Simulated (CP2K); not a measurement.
# AM1 run of CBr2F2 (dibromodifluoromethane)

Aim: the energy change on altering one bond length of CBr2F2 (dibromodifluoromethane) at AM1, from 2 runs. 

The results are computed with CP2K 2026.2.

2 further runs of the same task are left out: 2 set aside as unsound or not needed.

**Measured values to compare with.**

NIST CCCBDB quotes, for the gas: dipole moment 0.66 D.

How close the calculation comes is told below.

### Step 1. The molecule

The species is CBr2F2 (5 atoms), meant as a singlet with charge 0. SMILES: `FC(F)(Br)Br`. Geometry: relaxed at PBE0-D4/def2-TZVP.

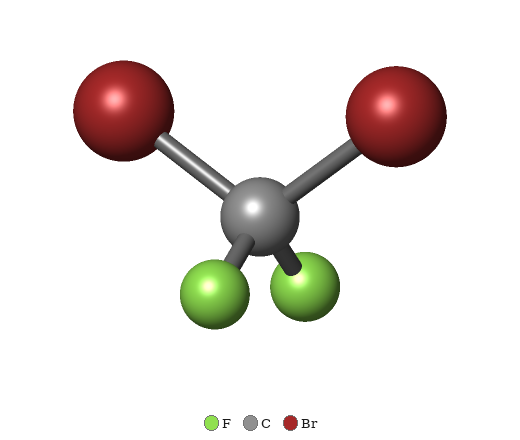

The structure, seen from a chosen angle (fluorine green, carbon grey, bromine red).

### Step 2. A single-point energy at AM1

File job.inp:

```
&GLOBAL
   PROJECT job
   RUN_TYPE ENERGY
   PRINT_LEVEL MEDIUM
&END

&FORCE_EVAL
   METHOD QUICKSTEP
   &DFT
      CHARGE 0
      MULTIPLICITY 1
      &QS
         METHOD AM1
         EPS_DEFAULT 1.0E-10
         &SE
            &COULOMB
               CUTOFF [angstrom] 50
               RC_RANGE [angstrom] 0
            &END
            &EXCHANGE
               CUTOFF [angstrom] 50
               RC_RANGE [angstrom] 0
            &END
         &END
      &END
      # isolated system
      &POISSON
         PERIODIC NONE
         POISSON_SOLVER ANALYTIC
      &END
      # SCF settings
      &SCF
         SCF_GUESS ATOMIC
         EPS_SCF 1.0E-07
         MAX_SCF 100
         ADDED_MOS 8
         &DIAGONALIZATION
            ALGORITHM STANDARD
         &END
         &MIXING
            METHOD DIRECT_P_MIXING
            ALPHA 0.4
         &END
      &END
      &PRINT
         &MOMENTS
            PERIODIC F
            REFERENCE COM
            MAX_MOMENT 1
         &END
         &MO ON
            ENERGIES T
            OCCUPATION_NUMBERS T
            NDIGITS 6
            &EACH
               QS_SCF 0
            &END
            ADD_LAST NUMERIC
         &END
         &HIRSHFELD OFF
         &END
      &END
   &END
   &SUBSYS
      # box in angstrom
      &CELL
         ABC [angstrom] 9.9 10.7 10.6
         PERIODIC NONE
      &END
      &COORD
         UNIT bohr
         F     -1.8337902    -0.2142949     1.8638369
         C      0.0090707    -0.1655400     0.1717761
         F      1.7287215    -1.8545772     0.8439517
         Br    -1.3403827    -1.0605143    -3.1031193
         Br     1.5306782     3.1556537     0.1455089
      &END
      &TOPOLOGY
         &CENTER_COORDINATES
         &END
      &END
   &END
&END
```

Launch:

```
OMP_NUM_THREADS=1 cp2k.psmp -i job.inp > job.out 2>&1
```

What it wrote:

```text
CP2K| version string:                                       CP2K version 2026.2
[...]
 GLOBAL| Method name                                                        CP2K
[...]
 GLOBAL| Run type                                                         ENERGY
[...]
 *** WARNING in qs_environment.F:2210 :: More added MOs requested than     ***
 *** available. The full set of unoccupied MOs will be used. Use           ***
 *** 'ADDED_MOS -1' to always use all available MOs and to get rid of this ***
[...]
                             - Atoms:                                          5
[...]
                             - Spherical basis functions:                     20
[...]
 Number of electrons:                                                         32
[...]
     1 P_Mix/Diag. 0.40E+00    0.0     0.53457621       -62.3745358157 -6.24E+01
[...]
    23 DIIS/Diag.  0.45E-07    0.0     0.00000003       -66.2966474460 -5.68E-14
  *** SCF run converged in    23 steps ***
  Core-core repulsion energy [eV]:                           2393.58685441983607
  Core Hamiltonian energy [eV]:                             -3001.12233438242174
  Two-electron integral energy [eV]:                        -2392.97608418420168
  Electronic energy [eV]:                                   -4197.61037647452304
  Total energy [eV]:                                        -1804.02352205468651
  Atomic reference energy [eV]:                              1801.39327702568085
  Heat of formation [kcal/mol]:                               -60.65489610667625
[...]
 SE_DIPOLE| Moment [Debye]         -0.01996812      -0.28226551       0.38377075
 SE_DIPOLE| Derivative [a.u.]       0.00000000       0.00000000       0.00000000
 ENERGY| Total FORCE_EVAL ( QS ) energy [hartree]            -66.296647445955827
[...]
```

Wall time 0.84 s (1 thread of AMD EPYC 9R45 (Zen 5), shared host); peak memory 0.28 GiB.

### Step 3. The distorted shape, same level

File molecule.inp:

```
&FORCE_EVAL
  METHOD QS
  &DFT
    &QS
      METHOD AM1
      EPS_DEFAULT 1.0E-10
      &SE
        &COULOMB
          CUTOFF [angstrom] 50
          RC_RANGE [angstrom] 0
        &END COULOMB
        &EXCHANGE
          CUTOFF [angstrom] 50
          RC_RANGE [angstrom] 0
        &END EXCHANGE
      &END SE
    &END QS
    &POISSON
      PERIODIC NONE
      POISSON_SOLVER ANALYTIC
    &END POISSON
    &SCF
      SCF_GUESS ATOMIC
      EPS_SCF 1.0E-07
      MAX_SCF 100
      ADDED_MOS 8
      &DIAGONALIZATION
        ALGORITHM STANDARD
      &END DIAGONALIZATION
      &MIXING
        METHOD DIRECT_P_MIXING
        ALPHA 0.4
      &END MIXING
    &END SCF
    &PRINT
      &MOMENTS
        PERIODIC F
        REFERENCE COM
        MAX_MOMENT 1
      &END MOMENTS
      &MO ON
        ENERGIES T
        OCCUPATION_NUMBERS T
        NDIGITS 6
        &EACH
          QS_SCF 0
        &END EACH
        ADD_LAST NUMERIC
      &END MO
      &HIRSHFELD OFF
      &END HIRSHFELD
    &END PRINT
  &END DFT
  &SUBSYS
    &CELL
      ABC 10 11.2 10.6
      PERIODIC NONE
    &END CELL
    &COORD
      UNIT bohr
      F     -2.2902819    -1.2106738     1.8717170
      C     -0.4474210    -1.1619189     0.1796563
      F      1.2722298    -2.8509561     0.8518318
      Br    -1.7968744    -2.0568932    -3.0952391
      Br     1.5306782     3.1556537     0.1455089
    &END COORD
    &TOPOLOGY
      &CENTER_COORDINATES
      &END CENTER_COORDINATES
    &END TOPOLOGY
  &END SUBSYS
&END FORCE_EVAL

&GLOBAL
  PROJECT_NAME molecule
  RUN_TYPE ENERGY
  PRINT_LEVEL MEDIUM
&END GLOBAL
```

Launch:

```
OMP_NUM_THREADS=1 cp2k.psmp molecule.inp > molecule.out
```

What it wrote:

```text
CP2K| version string:                                       CP2K version 2026.2
[...]
 GLOBAL| Method name                                                        CP2K
[...]
 GLOBAL| Run type                                                         ENERGY
[...]
 *** WARNING in qs_environment.F:2210 :: More added MOs requested than     ***
 *** available. The full set of unoccupied MOs will be used. Use           ***
 *** 'ADDED_MOS -1' to always use all available MOs and to get rid of this ***
[...]
                             - Atoms:                                          5
[...]
                             - Spherical basis functions:                     20
[...]
 Number of electrons:                                                         32
[...]
     1 P_Mix/Diag. 0.40E+00    0.0     0.63504409       -62.4905053440 -6.25E+01
[...]
    25 DIIS/Diag.  0.50E-07    0.0     0.00000006       -66.2583376285 -2.84E-14
  *** SCF run converged in    25 steps ***
  Core-core repulsion energy [eV]:                           2253.32724451891409
  Core Hamiltonian energy [eV]:                             -2999.19873743836661
  Two-electron integral energy [eV]:                        -2114.21913197477261
  Electronic energy [eV]:                                   -4056.30830342575337
  Total energy [eV]:                                        -1802.98105890683883
  Atomic reference energy [eV]:                              1801.39327702568085
  Heat of formation [kcal/mol]:                               -36.61512291807271
[...]
 SE_DIPOLE| Moment [Debye]          0.64920812       1.14642710       0.42350695
 SE_DIPOLE| Derivative [a.u.]       0.00000000       0.00000000       0.00000000
 ENERGY| Total FORCE_EVAL ( QS ) energy [hartree]            -66.258337628515335
[...]
```

Run time: 0.84 s. Hardware: 1 thread of AMD EPYC 9R45 (Zen 5), shared host; peak memory 0.28 GiB.

### Step 4. Outcome

Level: AM1.

| quantity | value |
| --- | --- |
| first shape: total energy | -66.29665 Eh |
| first shape: dipole moment | 0.48 D |
| first shape: HOMO energy | -11.56 eV |
| first shape: LUMO energy | -1.60 eV |
| first shape: HOMO–LUMO gap | 9.96 eV |
| first shape: heat of formation | -60.7 kcal/mol |
| distorted shape: total energy | -66.25834 Eh |
| distorted shape: dipole moment | 1.38 D |
| distorted shape: HOMO energy | -11.12 eV |
| distorted shape: LUMO energy | -2.94 eV |
| distorted shape: HOMO–LUMO gap | 8.19 eV |
| distorted shape: heat of formation | -36.6 kcal/mol |
| energy change with the C2–Br5 bond stretched from 1.933 to 2.513 Å | 1.042 eV |

**Reading.** With the C2–Br5 bond stretched from 1.933 to 2.513 Å the energy rises by 1.04 eV (101 kJ/mol). The first shape isn't relaxed at this level, so the change isn't measured from a minimum. Experiment gives 0.66 D for the dipole moment (NIST CCCBDB), so the computed value is 0.18 D (28 %) too low.
